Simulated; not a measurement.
**The (100) face of rock-salt MgO (16-atom slab): surface electronic structure**

Aim: the bands that angle-resolved photoemission would see on the (100) face of rock-salt MgO (16-atom slab), and the vacuum level.

Main program and level: unnamed code; DFT, PBEsol, plane-wave PAW, scalar-relativistic; PAW set soft_1.

### 1. The starting structure

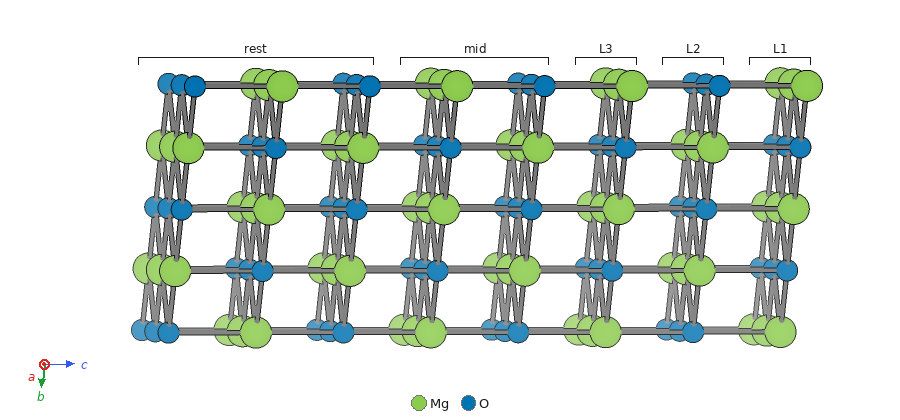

The starting structure, seen from the side, with the c axis across the page (magnesium green, oxygen blue). 2×2×1 cells are drawn. Some periodic images of atoms are drawn too.

The cell holds 16 atoms: 8 Mg and 8 O. Cell: a = 2.982 Å, b = 4.217 Å, c = 30.759 Å, α = 90.0°, β = 90.0°, γ = 135.0°. It derives from MgO. How the cell was made: stoichiometric; both faces alike; atoms in the cell: 16. Regions: L1, 2 atoms (1 O and 1 Mg); L2, 2 atoms (1 O and 1 Mg); L3, 2 atoms (1 O and 1 Mg); mid, 4 atoms (2 Mg and 2 O); rest, 6 atoms (3 Mg and 3 O). Vacuum lies along c.

### 2. Relaxation

The cut or typed positions aren't at rest, and spectra shift with geometry, so the relaxation comes first. 4 atoms are held to stand for the bulk.

input.yaml

```yaml
crystal:
  lattice:
    - [2.9818692963, 0.0, 0.0]
    - [-2.9818692963, 2.9818692963, 0.0]
    - [0.0, 0.0, 30.7595]
  atoms:
    - { symbol: Mg, position: [1.0, 1.0, 0.739917749] }
    - { symbol: O, position: [1.0, 0.5, 0.739917749] }
    - { symbol: Mg, position: [1.0, 0.5, 0.671369821] }
    - { symbol: O, position: [1.0, 1.0, 0.671369821] }
    - { symbol: Mg, position: [1.0, 1.0, 0.602821892] }
    - { symbol: O, position: [1.0, 0.5, 0.602821892] }
    - { symbol: Mg, position: [1.0, 0.5, 0.534273964] }
    - { symbol: O, position: [1.0, 1.0, 0.534273964] }
    - { symbol: Mg, position: [1.0, 1.0, 0.465726036] }
    - { symbol: O, position: [1.0, 0.5, 0.465726036] }
    - { symbol: Mg, position: [1.0, 0.5, 0.397178108] }
    - { symbol: O, position: [1.0, 1.0, 0.397178108] }
    - { symbol: Mg, position: [1.0, 1.0, 0.328630179] }
    - { symbol: O, position: [1.0, 0.5, 0.328630179] }
    - { symbol: Mg, position: [1.0, 0.5, 0.260082251] }
    - { symbol: O, position: [1.0, 1.0, 0.260082251] }
kpoints:
  mp_grid: { grid: [10, 10, 1] }
scf:
  occupations: { method: fermi_dirac, width: 0.02 }
  n_extra_bands: 13
hamiltonian:
  xc: pbesol
  pseudopotentials: { kind: paw, paw: { folder: soft_1 }, xc_functional: pbe }
output:
  forces: true
  write_potential: true
  volumetric_format: []
relax:
  f_tol: 0.03
  max_steps: 45
  constraints: [{ sites: [6, 7, 8, 9] }]
```

Started as:

```bash
$ dft run input.yaml --threads 4 --pin off --max-ram 11264MiB --backend cpu --events-out ev --progress --plain --runs-dir out
```

Numbers of over 12 decimals in the logs are rounded to 6 here.

The log of the run:

```text
scf.n_extra_bands = 13 over 64 filled bands (N_el = 128.0): the run solves 77 bands
Engine: dft, aarch64-unknown-linux-gnu
Pseudopotentials: kind: paw
Pseudopotential: Mg, paw, valence charge 10, recommended cutoff 420 eV (normal), soft_1/Mg.paw
Pseudopotential: O, paw, valence charge 6, recommended cutoff 420 eV (normal), soft_1/O.paw
Functional definition: PBEsol
  exchange = pbesol_x
  correlation = pbesol_c
Crystal: 16 atoms, lattice volume = 273.499 Å³
Basis set: ecut = 420 eV, 5155 PW (Γ), exchange–correlation on 40×60×432 points (8 copies of the dense FFT grid, shifted against one another)
Bands: 77, of which v1, the nominal top of the filled ones, is band 64 counted from 1 (63 counted from 0)
Symmetry: 16 space group operations
Space group: P4/nmm (ITA 129), of the structure as read, at distance tolerance 6.5e-5 Å
k-points: 21 of 100
Non-local potential: Mg, projectors of the file, l = 0: 3, l = 1: 2, l = 2: 1
Non-local potential: O, projectors of the file, l = 0: 2, l = 1: 2, l = 2: 1
PAW form: soft (Blöchl's): semilocal exchange-correlation on the pseudo side does not see the compensation charge
PAW frozen core: Mg, regenerated for the run's functional, and the local potential with it (the file was generated under x = pbe(κ = 0.804, μ = 0.219515), c = pbe(β = 0.066725))
PAW frozen core: O, regenerated for the run's functional, and the local potential with it (the file was generated under x = pbe(κ = 0.804, μ = 0.219515), c = pbe(β = 0.066725))
PAW one-centre angular grid: Mg, 110 points (default); XC on 64 Gauss nodes
PAW one-centre angular grid: O, 110 points (default); XC on 64 Gauss nodes
Initial density: superposition of atomic densities (neutral atoms: chi_scale 0, normalization atom)
Initial wavefunctions: pseudopotential atomic-orbital guess
Functional: x = pbesol(κ = 0.804, μ = 0.123457), c = pbesol(β = 0.046)
SCF iter   1: F=—  HF=-19818.321559 eV  |F-HF|=—  |Δ(HF+E_count)|=         —  Δρ=1.17e-1  dr2=4.18e1  ethr=3.10e-3  ⟨swp⟩=12.1  Hψ=8392  notcnv=0  defer=8
preconditioner: auto → Resta (q_TF=auto, 2.404 Å⁻¹)  ε∞=2.2  [insulator: Δε(μ)=6.270 eV  Ē_g=16.387 eV  σ=0.020 eV  W_gap=1.00  n_scr=66 (ndim 8)  ℏωp=18.0 eV  f_vac=0.409  D(μ)=0.00/eV (n_scr^D=0)  ε∞_Penn≈2.2  vacuum switching on, ρ_ref=1.9e-2 e/Å³]
SCF iter   2: F=—  HF=-19806.581375 eV  |F-HF|=—  |Δ(HF+E_count)|=    1.17e1  Δρ=4.89e-2  dr2=2.72e0  ethr=3.10e-3  ⟨swp⟩=4.1  Hψ=3362  notcnv=0  defer=122
SCF iter   3: F=—  HF=-19805.983746 eV  |F-HF|=—  |Δ(HF+E_count)|=   5.98e-1  Δρ=1.96e-2  dr2=7.24e-1  ethr=2.12e-3  ⟨swp⟩=3.8  Hψ=2656  notcnv=0  defer=113
SCF iter   4: F=—  HF=-19805.862459 eV  |F-HF|=—  |Δ(HF+E_count)|=   1.21e-1  Δρ=7.12e-3  dr2=1.09e-1  ethr=5.66e-4  ⟨swp⟩=5.0  Hψ=2810  notcnv=0  defer=112
SCF iter   5: F=—  HF=-19805.840873 eV  |F-HF|=—  |Δ(HF+E_count)|=   2.16e-2  Δρ=1.28e-3  dr2=2.33e-3  ethr=8.48e-5  ⟨swp⟩=5.2  Hψ=2733  notcnv=0  defer=115
SCF iter   6: F=—  HF=-19805.842270 eV  |F-HF|=—  |Δ(HF+E_count)|=   1.40e-3  Δρ=4.51e-4  dr2=4.80e-4  ethr=1.82e-6  ⟨swp⟩=4.2  Hψ=3118  notcnv=0  defer=119
SCF iter   7: F=—  HF=-19805.842282 eV  |F-HF|=—  |Δ(HF+E_count)|=   1.26e-5  Δρ=1.88e-4  dr2=7.52e-5  ethr=3.75e-7  ⟨swp⟩=2.1  Hψ=2199  notcnv=0  defer=118
SCF iter   8: F=-19805.842288 eV  HF=-19805.842288 eV  |F-HF|=2.41e-7  |Δ(HF+E_count)|=   5.86e-6  Δρ=5.97e-5  dr2=5.53e-6  ethr=1.76e-8  ⟨swp⟩=12.8  Hψ=15126  notcnv=0
SCF 1 converged in 8 iterations: F = -19805.842288 eV  dr2 = 5.53e-6
  greatest PAW one-centre occupation: 1.000 electrons in one spin orbital (limit 2), on the Mg atom at site 12 (counted from 0), in its partial waves of l = 0
relax step   1: F+E_penalty+E_count = -19805.84228830 eV  Δ(F+E_penalty+E_count) = +0.000e0 eV  max|allowed force component| = 4.361e-1 eV/Å  Δτ_max = 0.0000 Å  (8 SCF iters, dr2 threshold 2.25e-5 eV, accepted)
Initial density: handed on by an earlier stage of this run
Initial wavefunctions: those handed on with the density
iter 1 solved again at ethr=1.19e-5 eV; its pass at ethr=3.10e-3 eV (dr2=1.52e-2 eV) is discarded
SCF iter   1: F=—  HF=-19805.867003 eV  |F-HF|=—  |Δ(HF+E_count)|=         —  Δρ=1.08e-3  dr2=1.64e-2  ethr=1.19e-5  ⟨swp⟩=2.8  Hψ=5240  notcnv=0  defer=122
preconditioner: auto → Resta (q_TF=auto, 2.404 Å⁻¹)  ε∞=2.7  [insulator: Δε(μ)=3.510 eV  Ē_g=13.786 eV  σ=0.020 eV  W_gap=1.00  n_scr=66 (ndim 8)  ℏωp=18.0 eV  f_vac=0.431  D(μ)=0.00/eV (n_scr^D=0)  ε∞_Penn≈2.7  vacuum switching on, ρ_ref=1.4e-2 e/Å³]
SCF iter   2: F=—  HF=-19805.862507 eV  |F-HF|=—  |Δ(HF+E_count)|=   4.50e-3  Δρ=4.71e-4  dr2=2.48e-3  ethr=1.19e-5  ⟨swp⟩=4.4  Hψ=2253  notcnv=0  defer=122
SCF iter   3: F=—  HF=-19805.861644 eV  |F-HF|=—  |Δ(HF+E_count)|=   8.63e-4  Δρ=1.79e-4  dr2=8.46e-5  ethr=1.94e-6  ⟨swp⟩=2.9  Hψ=2265  notcnv=0  defer=123
SCF iter   4: F=—  HF=-19805.861644 eV  |F-HF|=—  |Δ(HF+E_count)|=   6.28e-7  Δρ=9.27e-5  dr2=1.90e-5  ethr=9.29e-9  ⟨swp⟩=13.0  Hψ=15694  notcnv=0
SCF iter   5: F=-19805.861650 eV  HF=-19805.861649 eV  |F-HF|=6.44e-7  |Δ(HF+E_count)|=   4.86e-6  Δρ=2.41e-5  dr2=1.62e-6  ethr=9.29e-9  ⟨swp⟩=12.0  Hψ=14678  notcnv=0
SCF 2 converged in 5 iterations: F = -19805.861650 eV  dr2 = 1.62e-6
  greatest PAW one-centre occupation: 1.000 electrons in one spin orbital (limit 2), on the Mg atom at site 10 (counted from 0), in its partial waves of l = 0
relax step   2: F+E_penalty+E_count = -19805.86164987 eV  Δ(F+E_penalty+E_count) = -1.936e-2 eV  max|allowed force component| = 9.251e-2 eV/Å  Δτ_max = 0.0215 Å  (5 SCF iters, dr2 threshold 1.19e-5 eV, accepted)
SCF iter   1: F=—  HF=-19805.863083 eV  |F-HF|=—  |Δ(HF+E_count)|=         —  Δρ=2.16e-4  dr2=1.01e-3  ethr=4.43e-6  ⟨swp⟩=4.4  Hψ=2943  notcnv=0  defer=107
preconditioner: auto → Resta (q_TF=auto, 2.404 Å⁻¹)  ε∞=2.7  [insulator: Δε(μ)=3.690 eV  Ē_g=13.877 eV  σ=0.020 eV  W_gap=1.00  n_scr=66 (ndim 8)  ℏωp=18.0 eV  f_vac=0.431  D(μ)=0.00/eV (n_scr^D=0)  ε∞_Penn≈2.7  vacuum switching on, ρ_ref=1.4e-2 e/Å³]
SCF iter   2: F=—  HF=-19805.862818 eV  |F-HF|=—  |Δ(HF+E_count)|=   2.65e-4  Δρ=1.19e-4  dr2=1.50e-4  ethr=7.92e-7  ⟨swp⟩=2.4  Hψ=2260  notcnv=0  defer=105
SCF iter   3: F=—  HF=-19805.862770 eV  |F-HF|=—  |Δ(HF+E_count)|=   4.87e-5  Δρ=6.88e-5  dr2=1.19e-5  ethr=1.18e-7  ⟨swp⟩=2.2  Hψ=2044  notcnv=0  defer=105
SCF iter   4: F=—  HF=-19805.862627 eV  |F-HF|=—  |Δ(HF+E_count)|=   1.43e-4  Δρ=3.35e-5  dr2=2.19e-6  ethr=9.27e-9  ⟨swp⟩=2.8  Hψ=2796  notcnv=0  defer=104
SCF iter   5: F=—  HF=-19805.862627 eV  |F-HF|=—  |Δ(HF+E_count)|=   3.43e-7  Δρ=8.82e-6  dr2=1.77e-7  ethr=1.71e-9  ⟨swp⟩=2.3  Hψ=2067  notcnv=0  defer=104
SCF iter   6: F=-19805.862627 eV  HF=-19805.862627 eV  |F-HF|=5.78e-9  |Δ(HF+E_count)|=   8.29e-8  Δρ=3.18e-6  dr2=2.76e-8  ethr=7.81e-11  ⟨swp⟩=10.7  Hψ=11121  notcnv=0
SCF 3 converged in 6 iterations: F = -19805.862627 eV  dr2 = 2.76e-8
relax step   3: F+E_penalty+E_count = -19805.86262737 eV  Δ(F+E_penalty+E_count) = -9.775e-4 eV  max|allowed force component| = 1.827e-2 eV/Å  Δτ_max = 0.0037 Å  (6 SCF iters, accepted)
NSCF: frozen V_eff on 21 k-points
the band table was solved once a step of the walk had ended and its energy, with any forces and stress, was formed, with the checks that follow a solve (9415 applications of the Hamiltonian). They found nothing against the state; the energy, forces and stress were not computed again (output.eigenvalues in the input reference)
WARN: The output density's exchange-correlation potential varies sharply where the density is thin. Do not read a vacuum level from v_tot or v_xc, or from such a field of the output density. On a cell that repeats whose density bears no net charge and no dipole along the vacuum's axis use v_es (v_loc + v_h of the components); under efield.dipole_correction with no amplitude use v_es + v_field, which holds any externa [...]
SCF converged after 6 iterations
Free energy (F): -19805.862627 eV
Harris-Foulkes:  -19805.862627 eV  (|F-HF|=5.78e-9)
Internal energy: -19805.862627 eV  (E = F + TS)
E sigma→0 (E₀):  -19805.862627 eV
Fermi energy:    3.839372 eV
--- Per-component energies (eV) ---
  E_band       = -3108.991391
  E_kinetic    = 1935.810583
  E_local      = -190683.425077  (includes V_loc(G=0)·N_el)
  E_nonlocal   = 1981.027888
  E_hartree    = 92677.380697
  E_xc         = -792.473710
  E_vxc        = -1020.606310  (∫ρ·V_xc dr)
  E_paw        = -3570.408257  (= ΣΔE_a)
  E_vpaw       = -676.582999  (= ΣTr[D̂ρ^β])
  E_aug_tail   = 0.005713  (compensation charges beyond the density's cutoff)
  E_ewald      = 78645.466333
  E_core_change = 0.753202  (= ΣΔE_core)
  E_smearing   = -0.000000  (= −TS)
  E_closure    = -0.000000  (closes the sum)
  Σ components = -19805.862627   (vs F -19805.862627, Δ=0.00e0)
--- Forces (eV/Å), atoms counted from 1 ---
  atom   1  Mg    -0.00000000     0.00000000    -0.00921421
  atom   2  O      0.00000000     0.00000000     0.00266187
  atom   3  Mg     0.00000000     0.00000000    -0.01635060
  atom   4  O     -0.00000000     0.00000000     0.01826811
  atom   5  Mg    -0.00000000     0.00000000    -0.00105224
  atom   6  O     -0.00000000     0.00000000     0.00069220
  atom   7  Mg    -0.00000000     0.00000000    -0.00028323
  atom   8  O     -0.00000000     0.00000000    -0.00766318
  atom   9  Mg    -0.00000000     0.00000000     0.00028323
  atom  10  O     -0.00000000     0.00000000     0.00766318
  atom  11  Mg    -0.00000000    -0.00000000     0.00105224
  atom  12  O     -0.00000000     0.00000000    -0.00069220
  atom  13  Mg     0.00000000     0.00000000     0.01635060
  atom  14  O     -0.00000000    -0.00000000    -0.01826811
  atom  15  Mg    -0.00000000    -0.00000000     0.00921421
  atom  16  O      0.00000000     0.00000000    -0.00266187
  max |Σ_I F_I| component: 4.34e-19 eV/Å
--- Band table (eV; the first three rows and the last of 21) ---
  k-point 0: bands = [... 60 lower, 1.8895, 1.8895, 1.9605, 1.9605, 5.6957, 5.7370, 6.9620, 7.3840, ... 9 higher]
  k-point 1: bands = [... 60 lower, 1.7796, 1.8735, 1.8906, 1.9357, 5.9588, 5.9774, 7.2790, 7.5876, ... 9 higher]
  k-point 2: bands = [... 60 lower, 1.7019, 1.7144, 1.8277, 1.8652, 6.5309, 6.5372, 7.9809, 8.2321, ... 9 higher]
  k-point 20: bands = [... 60 lower, 0.5432, 0.5432, 1.3729, 1.3729, 10.5188, 10.5188, 11.0833, 11.0833, ... 9 higher]
--- Relaxed structure (3 steps of the walk, 3 accepted, 0 SCFs on fresh bases) ---
  F+E_penalty+E_count = -19805.86262737 eV   max|allowed force component| = 1.827e-2 eV/Å
  atoms:
    - { symbol: Mg, position: [1.000000, 1.000000, 0.739098] }
    - { symbol: O, position: [1.000000, 0.500000, 0.740619] }
    - { symbol: Mg, position: [1.000000, 0.500000, 0.671470] }
    - { symbol: O, position: [1.000000, 1.000000, 0.671163] }
    - { symbol: Mg, position: [1.000000, 1.000000, 0.602764] }
    - { symbol: O, position: [1.000000, 0.500000, 0.602811] }
    - { symbol: Mg, position: [1.000000, 0.500000, 0.534274] }
    - { symbol: O, position: [1.000000, 1.000000, 0.534274] }
    - { symbol: Mg, position: [1.000000, 1.000000, 0.465726] }
    - { symbol: O, position: [1.000000, 0.500000, 0.465726] }
    - { symbol: Mg, position: [1.000000, 0.500000, 0.397236] }
    - { symbol: O, position: [1.000000, 1.000000, 0.397189] }
    - { symbol: Mg, position: [1.000000, 1.000000, 0.328530] }
    - { symbol: O, position: [1.000000, 0.500000, 0.328837] }
    - { symbol: Mg, position: [1.000000, 0.500000, 0.260902] }
    - { symbol: O, position: [1.000000, 1.000000, 0.259381] }
```

Run time: 26 s. Hardware: 4 threads of Arm Neoverse V1, shared host; peak memory 0.89 GiB; 98 s of CPU time.

The steps of the relaxation:

```csv
step,energy less that of the first step (eV),largest force component (eV/Å)
1,0.0000,0.4361
2,-0.0194,0.0925
3,-0.0203,0.0183
```

The run keeps the 16 symmetry operations that it works with, so distortions that break them were not tested.

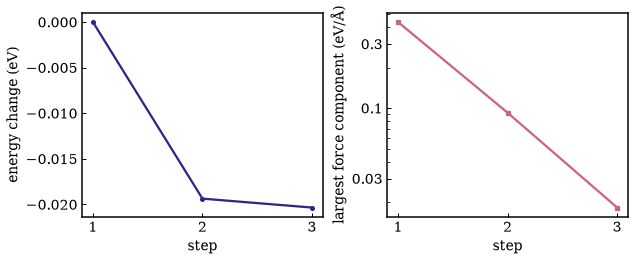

Energy and largest force along the relaxation.

The atoms that moved most (Å):

```csv
atom,dx,dy,dz,length
Mg15,0.000,0.000,0.025,0.025
Mg1,0.000,0.000,-0.025,0.025
O2,0.000,0.000,0.022,0.022
O16,0.000,0.000,-0.022,0.022
O14,0.000,0.000,0.006,0.006
O4,0.000,0.000,-0.006,0.006
```

This step gave:

```
free energy                                                         : -19805.8626 eV
Fermi energy                                                        : 3.839 eV
symmetry operations                                                 : 16
gap on the k-mesh                                                   : 3.735 eV
ionisation potential, upper face                                    : 5.249 eV
upper vacuum level less the lowest empty level (Kohn–Sham affinity) : 1.514 eV
ionisation potential, lower face                                    : 5.249 eV
```

The relaxation ends 1.3 meV an atom lower, with a largest force component of 0.018 eV/Å on the free atoms.

(Part 1 of 2 ends here.)

[Logs are printed without paths, hosts, clocks, repeated set-up lines and the standing remarks that a program may print on its own settings, such as how far it seeks lower states.]

[Hosts, paths, dates, database ids (printed as entryN), source tags and the programs' standing remarks are cut or masked in the printed files.]

[Maps of the electrostatic potential energy from the program leave out the sawtooth potential of an applied field or a dipole correction, so their vacuum need not be flat; work functions include it.]
